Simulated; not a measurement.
# SO3: Born-Oppenheimer dynamics

What does SO3 do in its first 25 fs at constant energy, with the temperature set to 1500 K?

Program: an electronic-structure code, Gaussian basis. Level of theory: r2SCAN/6-31G*. These are calculated values, not measurements.

## Step 1: The geometry

The structure was relaxed beforehand with PBE0-D4/def2-TZVP.

4 atoms, charge 0, spin multiplicity 1.

Atoms are counted from 1 here; the program's logs count them from 0.

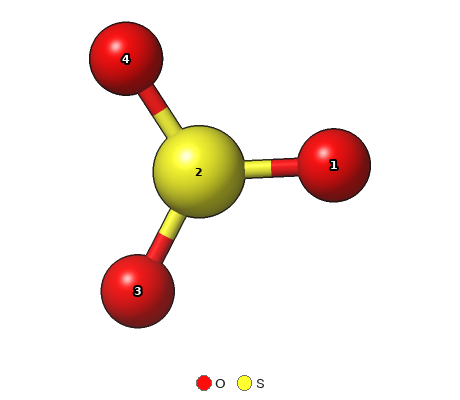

The geometry (oxygen red, sulfur yellow); atoms are numbered from 1 in the order of the file.

## Step 2: Dynamics

The input, in.yaml:

```yaml
crystal:
  periodic: [false, false, false]
  atoms:
    - {symbol: O, position_ang: [-1.121606, -0.684648, 0.536716]}
    - {symbol: S, position_ang: [-0.000001, 0.000013, 0.000012]}
    - {symbol: O, position_ang: [1.308979, -0.327699, 0.440445]}
    - {symbol: O, position_ang: [-0.187372, 1.012333, -0.977182]}
basis:
  gaussian: {orbitals: "6-31G*"}
hamiltonian: {xc: {name: r2SCAN}}
md: {timestep: 0.5 fs, n_steps: 50, ensemble: nve, temperature: 1500, initial_velocities: maxwell_boltzmann, seed: 785}
```

On the command line:

```console
$ dft run in.yaml --threads 4 --pin off --events-out ev --progress --plain --max-ram 10444MiB
```

The log of the run:

```text
Functional definition: r2SCAN
  name "r2SCAN"
  cite "Furness, Kaplan, Ning, Perdew & Sun, J. Phys. Chem. Lett. 11, 8208 (2020) doi:10.1021/acs.jpclett.0c02405"
  cite "Furness, Kaplan, Ning, Perdew & Sun, J. Phys. Chem. Lett. 11, 9248 (2020) doi:10.1021/acs.jpclett.0c03077"
  parent r2scan
  parameter k0 = 0.174
  parameter k1 = 0.065
  parameter a1 = 4.9479
  exchange = r2scan_x(k0 = k0, k1 = k1, a1 = a1)
  correlation = r2scan_c
615 factors; their error is unknown
mean field evaluation 1: about -16959.8475 eV, gradient 7.7e1 eV
mean field evaluation 2: about -16936.8016 eV, gradient 1.4e2 eV
mean field evaluation 4: about -16969.8244 eV, gradient 2.8e0 eV
mean field evaluation 8: about -16969.8073 eV, gradient 8.3e-2 eV
mean field evaluation 16: about -16969.8073 eV, gradient 1.3e-5 eV
mean field -16969.80732491 eV, -623.6289166419 hartree, gradient 1.3e-5 eV, S^2 0.000000; 0 other end points of the search recorded, 0 dependent functions left out
the calculation of the forces begins
reference -16969.80732933 eV, -623.6289168044 hartree; 20, 20 occupied and 44, 44 virtual orbitals, 615 factors
md step     0: t =     0.00 fs  T =  1500.0 K  F+E_penalty+E_count = -16969.80732491 eV  E_kin = 0.387780 eV  conserved = -16969.41954491 eV  (27 SCF iters)
these checks for a lower state are left out or cut short: starts, cluster_reference, orbital_swaps, neighbouring_geometries, increment
615 factors; their error is unknown
mean field -16969.83531260 eV, -623.6299451706 hartree, gradient 8.0e-5 eV, S^2 0.000000; 0 other end points of the search recorded, 0 dependent functions left out
the calculation of the forces begins
reference -16969.83531703 eV, -623.6299453333 hartree; 20, 20 occupied and 44, 44 virtual orbitals, 615 factors
md step     1: t =     0.50 fs  T =  1608.2 K  F+E_penalty+E_count = -16969.83531260 eV  E_kin = 0.415743 eV  conserved = -16969.41956949 eV  (28 SCF iters)
these checks for a lower state are left out or cut short: starts, cluster_reference, orbital_swaps, neighbouring_geometries, increment
615 factors; their error is unknown
mean field -16969.85621699 eV, -623.6307133926 hartree, gradient 8.0e-5 eV, S^2 0.000000; 0 other end points of the search recorded, 0 dependent functions left out
the calculation of the forces begins
reference -16969.85622142 eV, -623.6307135554 hartree; 20, 20 occupied and 44, 44 virtual orbitals, 615 factors
md step     2: t =     1.00 fs  T =  1689.1 K  F+E_penalty+E_count = -16969.85621699 eV  E_kin = 0.436654 eV  conserved = -16969.41956342 eV  (28 SCF iters)
[... from here on, the SCF cycles and remarks between the steps are left out ...]
md step     3: t =     1.50 fs  T =  1742.2 K  F+E_penalty+E_count = -16969.86992037 eV  E_kin = 0.450388 eV  conserved = -16969.41953241 eV  (28 SCF iters)
md step     4: t =     2.00 fs  T =  1768.5 K  F+E_penalty+E_count = -16969.87669081 eV  E_kin = 0.457203 eV  conserved = -16969.41948827 eV  (28 SCF iters)
md step     5: t =     2.50 fs  T =  1770.1 K  F+E_penalty+E_count = -16969.87703311 eV  E_kin = 0.457596 eV  conserved = -16969.41943744 eV  (28 SCF iters)
md step     6: t =     3.00 fs  T =  1749.2 K  F+E_penalty+E_count = -16969.87158538 eV  E_kin = 0.452201 eV  conserved = -16969.41938404 eV  (28 SCF iters)
md step     7: t =     3.50 fs  T =  1708.7 K  F+E_penalty+E_count = -16969.86105285 eV  E_kin = 0.441722 eV  conserved = -16969.41933100 eV  (28 SCF iters)
md step     8: t =     4.00 fs  T =  1651.2 K  F+E_penalty+E_count = -16969.84616034 eV  E_kin = 0.426880 eV  conserved = -16969.41927988 eV  (28 SCF iters)
md step     9: t =     4.50 fs  T =  1579.7 K  F+E_penalty+E_count = -16969.82762017 eV  E_kin = 0.408388 eV  conserved = -16969.41923179 eV  (28 SCF iters)
md step    10: t =     5.00 fs  T =  1496.7 K  F+E_penalty+E_count = -16969.80610943 eV  E_kin = 0.386922 eV  conserved = -16969.41918712 eV  (28 SCF iters)
md step    11: t =     5.50 fs  T =  1404.6 K  F+E_penalty+E_count = -16969.78226067 eV  E_kin = 0.363114 eV  conserved = -16969.41914632 eV  (28 SCF iters)
md step    12: t =     6.00 fs  T =  1305.7 K  F+E_penalty+E_count = -16969.75666404 eV  E_kin = 0.337556 eV  conserved = -16969.41910800 eV  (28 SCF iters)
md step    13: t =     6.50 fs  T =  1202.3 K  F+E_penalty+E_count = -16969.72987971 eV  E_kin = 0.310809 eV  conserved = -16969.41907113 eV  (28 SCF iters)
md step    14: t =     7.00 fs  T =  1096.3 K  F+E_penalty+E_count = -16969.70244771 eV  E_kin = 0.283412 eV  conserved = -16969.41903584 eV  (28 SCF iters)
md step    15: t =     7.50 fs  T =   989.8 K  F+E_penalty+E_count = -16969.67489174 eV  E_kin = 0.255890 eV  conserved = -16969.41900131 eV  (29 SCF iters)
md step    16: t =     8.00 fs  T =   884.9 K  F+E_penalty+E_count = -16969.64772468 eV  E_kin = 0.228757 eV  conserved = -16969.41896802 eV  (29 SCF iters)
md step    17: t =     8.50 fs  T =   783.3 K  F+E_penalty+E_count = -16969.62144729 eV  E_kin = 0.202511 eV  conserved = -16969.41893584 eV  (29 SCF iters)
md step    18: t =     9.00 fs  T =   687.1 K  F+E_penalty+E_count = -16969.59654663 eV  E_kin = 0.177642 eV  conserved = -16969.41890472 eV  (29 SCF iters)
md step    19: t =     9.50 fs  T =   598.1 K  F+E_penalty+E_count = -16969.57349141 eV  E_kin = 0.154616 eV  conserved = -16969.41887585 eV  (28 SCF iters)
md step    20: t =    10.00 fs  T =   517.8 K  F+E_penalty+E_count = -16969.55272160 eV  E_kin = 0.133872 eV  conserved = -16969.41884953 eV  (29 SCF iters)
md step    21: t =    10.50 fs  T =   448.0 K  F+E_penalty+E_count = -16969.53463979 eV  E_kin = 0.115813 eV  conserved = -16969.41882638 eV  (29 SCF iters)
md step    22: t =    11.00 fs  T =   389.9 K  F+E_penalty+E_count = -16969.51960070 eV  E_kin = 0.100794 eV  conserved = -16969.41880706 eV  (29 SCF iters)
md step    23: t =    11.50 fs  T =   344.7 K  F+E_penalty+E_count = -16969.50790100 eV  E_kin = 0.089109 eV  conserved = -16969.41879215 eV  (29 SCF iters)
md step    24: t =    12.00 fs  T =   313.3 K  F+E_penalty+E_count = -16969.49976962 eV  E_kin = 0.080987 eV  conserved = -16969.41878232 eV  (29 SCF iters)
md step    25: t =    12.50 fs  T =   296.2 K  F+E_penalty+E_count = -16969.49535877 eV  E_kin = 0.076581 eV  conserved = -16969.41877800 eV  (29 SCF iters)
md step    26: t =    13.00 fs  T =   293.8 K  F+E_penalty+E_count = -16969.49473728 eV  E_kin = 0.075958 eV  conserved = -16969.41877942 eV  (28 SCF iters)
md step    27: t =    13.50 fs  T =   306.0 K  F+E_penalty+E_count = -16969.49788648 eV  E_kin = 0.079100 eV  conserved = -16969.41878675 eV  (29 SCF iters)
md step    28: t =    14.00 fs  T =   332.3 K  F+E_penalty+E_count = -16969.50469796 eV  E_kin = 0.085898 eV  conserved = -16969.41880000 eV  (29 SCF iters)
md step    29: t =    14.50 fs  T =   371.9 K  F+E_penalty+E_count = -16969.51497397 eV  E_kin = 0.096155 eV  conserved = -16969.41881903 eV  (29 SCF iters)
md step    30: t =    15.00 fs  T =   423.9 K  F+E_penalty+E_count = -16969.52843012 eV  E_kin = 0.109587 eV  conserved = -16969.41884357 eV  (29 SCF iters)
md step    31: t =    15.50 fs  T =   486.7 K  F+E_penalty+E_count = -16969.54470065 eV  E_kin = 0.125828 eV  conserved = -16969.41887304 eV  (29 SCF iters)
md step    32: t =    16.00 fs  T =   558.7 K  F+E_penalty+E_count = -16969.56334748 eV  E_kin = 0.144441 eV  conserved = -16969.41890658 eV  (29 SCF iters)
md step    33: t =    16.50 fs  T =   638.0 K  F+E_penalty+E_count = -16969.58387376 eV  E_kin = 0.164931 eV  conserved = -16969.41894294 eV  (29 SCF iters)
md step    34: t =    17.00 fs  T =   722.4 K  F+E_penalty+E_count = -16969.60574229 eV  E_kin = 0.186761 eV  conserved = -16969.41898091 eV  (29 SCF iters)
md step    35: t =    17.50 fs  T =   809.9 K  F+E_penalty+E_count = -16969.62839432 eV  E_kin = 0.209375 eV  conserved = -16969.41901938 eV  (29 SCF iters)
md step    36: t =    18.00 fs  T =   898.2 K  F+E_penalty+E_count = -16969.65126754 eV  E_kin = 0.232210 eV  conserved = -16969.41905772 eV  (29 SCF iters)
md step    37: t =    18.50 fs  T =   985.3 K  F+E_penalty+E_count = -16969.67381024 eV  E_kin = 0.254716 eV  conserved = -16969.41909447 eV  (29 SCF iters)
md step    38: t =    19.00 fs  T =  1069.0 K  F+E_penalty+E_count = -16969.69549635 eV  E_kin = 0.276367 eV  conserved = -16969.41912910 eV  (29 SCF iters)
md step    39: t =    19.50 fs  T =  1147.6 K  F+E_penalty+E_count = -16969.71583563 eV  E_kin = 0.296674 eV  conserved = -16969.41916188 eV  (28 SCF iters)
md step    40: t =    20.00 fs  T =  1219.2 K  F+E_penalty+E_count = -16969.73437835 eV  E_kin = 0.315187 eV  conserved = -16969.41919145 eV  (28 SCF iters)
md step    41: t =    20.50 fs  T =  1282.3 K  F+E_penalty+E_count = -16969.75072242 eV  E_kin = 0.331504 eV  conserved = -16969.41921821 eV  (28 SCF iters)
md step    42: t =    21.00 fs  T =  1335.6 K  F+E_penalty+E_count = -16969.76450986 eV  E_kin = 0.345266 eV  conserved = -16969.41924347 eV  (28 SCF iters)
md step    43: t =    21.50 fs  T =  1377.6 K  F+E_penalty+E_count = -16969.77541483 eV  E_kin = 0.356148 eV  conserved = -16969.41926728 eV  (28 SCF iters)
md step    44: t =    22.00 fs  T =  1407.4 K  F+E_penalty+E_count = -16969.78313339 eV  E_kin = 0.363842 eV  conserved = -16969.41929188 eV  (28 SCF iters)
md step    45: t =    22.50 fs  T =  1423.7 K  F+E_penalty+E_count = -16969.78736620 eV  E_kin = 0.368050 eV  conserved = -16969.41931658 eV  (28 SCF iters)
md step    46: t =    23.00 fs  T =  1425.3 K  F+E_penalty+E_count = -16969.78781822 eV  E_kin = 0.368477 eV  conserved = -16969.41934106 eV  (28 SCF iters)
md step    47: t =    23.50 fs  T =  1411.3 K  F+E_penalty+E_count = -16969.78420800 eV  E_kin = 0.364845 eV  conserved = -16969.41936251 eV  (27 SCF iters)
md step    48: t =    24.00 fs  T =  1380.6 K  F+E_penalty+E_count = -16969.77630206 eV  E_kin = 0.356923 eV  conserved = -16969.41937914 eV  (26 SCF iters)
md step    49: t =    24.50 fs  T =  1332.9 K  F+E_penalty+E_count = -16969.76395726 eV  E_kin = 0.344571 eV  conserved = -16969.41938588 eV  (27 SCF iters)
these checks for a lower state are left out or cut short: starts, cluster_reference, orbital_swaps, neighbouring_geometries, increment
615 factors; their error is unknown
mean field -16969.74718735 eV, -623.6267066273 hartree, gradient 7.5e-5 eV, S^2 0.000000; 0 other end points of the search recorded, 0 dependent functions left out
the calculation of the forces begins
reference -16969.74719177 eV, -623.6267067897 hartree; 20, 20 occupied and 44, 44 virtual orbitals, 615 factors
615 factors; their error is unknown
mean field -16969.74718735 eV, -623.6267066273 hartree, gradient 7.5e-5 eV, S^2 0.000000; 1 other end points of the search recorded, 0 dependent functions left out
the calculation of the forces begins
reference -16969.74719177 eV, -623.6267067897 hartree; 20, 20 occupied and 44, 44 virtual orbitals, 615 factors
md step    50: t =    25.00 fs  T =  1268.0 K  F+E_penalty+E_count = -16969.74718735 eV  E_kin = 0.327809 eV  conserved = -16969.41937786 eV  (28 SCF iters)
Total energy: -16969.74719177 eV, -623.6267067897 hartree
Atom 0 at    -1.132964    -0.700826     0.543316 Å, force    -2.557220    -1.462519     1.197351 eV/Å
Atom 1 at    -0.025256    -0.007898     0.017530 Å, force     1.806863     1.293166    -1.297041 eV/Å
Atom 2 at     1.316306    -0.296587     0.403079 Å, force     1.807139    -0.987348     1.204245 eV/Å
Atom 3 at    -0.132734     1.013251    -0.981521 Å, force    -1.056781     1.156701    -1.104555 eV/Å
Dipole moment:    -0.067720    -0.032247     0.040596 e Å
```

It took 31 s on 4 threads of AMD EPYC 7R43, shared host.

## Step 3: Frames and traces

One row in 4; energies are counted from the first frame:

| time (fs) | T (K) | potential (meV) | conserved (meV) | O1–S2 (Å) |
| --- | --- | --- | --- | --- |
| 0.0 | 1500 | 0.0 | 0.00 | 1.419 |
| 2.0 | 1769 | -69.4 | 0.06 | 1.463 |
| 4.0 | 1651 | -38.8 | 0.27 | 1.503 |
| 6.0 | 1306 | 50.7 | 0.44 | 1.533 |
| 8.0 | 885 | 159.6 | 0.58 | 1.551 |
| 10.0 | 518 | 254.6 | 0.70 | 1.555 |
| 12.0 | 313 | 307.6 | 0.76 | 1.547 |
| 14.0 | 332 | 302.6 | 0.75 | 1.529 |
| 16.0 | 559 | 244.0 | 0.64 | 1.502 |
| 18.0 | 898 | 156.1 | 0.49 | 1.472 |
| 20.0 | 1219 | 72.9 | 0.35 | 1.444 |
| 22.0 | 1407 | 24.2 | 0.25 | 1.422 |
| 24.0 | 1381 | 31.0 | 0.17 | 1.410 |

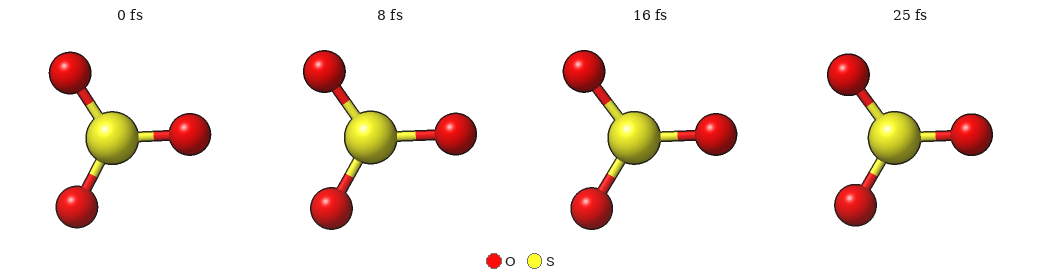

Four frames; sticks are those of the first frame.

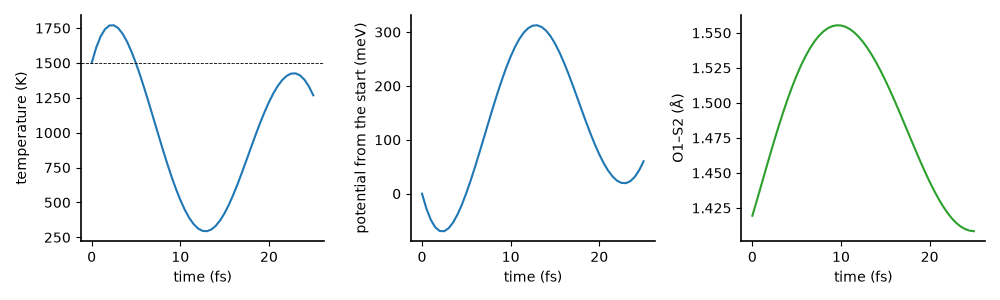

Temperature (the set value dashed), potential energy and the bond that swings most.

Positions (Å) and forces (eV/Å) at 25.0 fs:

```xyz
4

O    -1.133   -0.701    0.543   -2.557   -1.463    1.197
S    -0.025   -0.008    0.018    1.807    1.293   -1.297
O     1.316   -0.297    0.403    1.807   -0.987    1.204
O    -0.133    1.013   -0.982   -1.057    1.157   -1.105
```

## Step 4: What came out

```
                              quantity                           value
                                length              50 steps of 0.5 fs
     temperature, first and last frame                    1500, 1268 K
              temperature, second half  mean 931 K, from 294 to 1425 K
                swing of the potential                         382 meV
largest change of the conserved energy                        0.77 meV
                        range of O1–S2                1.408 to 1.555 Å
```

What this shows: The temperature starts at 1500 K and ranges from 294 to 1770 K; in so small a system it swings widely. The conserved energy moves by 0.77 meV, 0.2 % of the potential's swing, so the step is short enough for this stretch. O1–S2 swings most, by 0.15 Å; no bond breaks. A run of 25 fs gives no averages.
